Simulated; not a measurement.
# MgO: crystal structure

MgO in the hexagonal space group P6̄m2, a = 2.909 Å and c = 2.657 Å. Cell and atoms were relaxed with PBEsol.

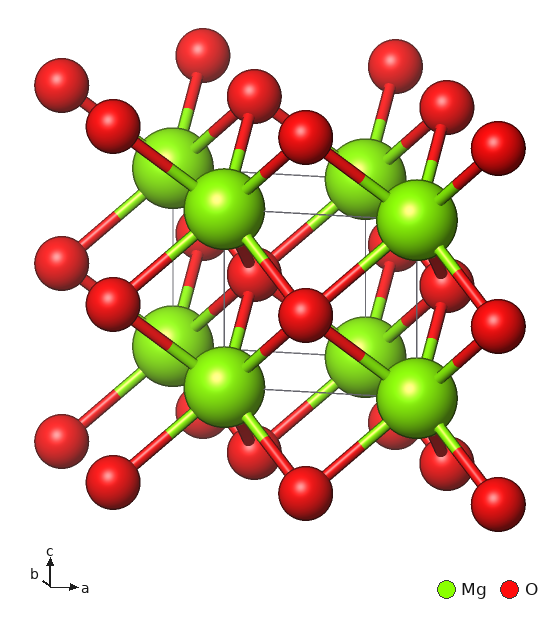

Atoms beyond the cell are drawn where they complete the neighbours of those inside.

**How many O atoms surround each Mg, and how are they arranged?** Six O, at the corners of a trigonal prism, 2.14 Å away.

**And seen from O: to which atoms is it bound?** To six Mg.

**Which formula do these two numbers give?** Each Mg has 6 bonds to O and each O has 6 to Mg, so there is 6/6 = 1 O for each Mg: MgO.

MgO normally takes another structure (Fm3̄m).

Cost of the run (cell relaxation, PBEsol, MgO, 2 atoms, k-mesh 9×9×8, cutoff 420 eV): 2 s of wall time on 1 × NVIDIA GB200 (shared by up to 2 runs) with 16 threads of Arm Neoverse V2, shared host.
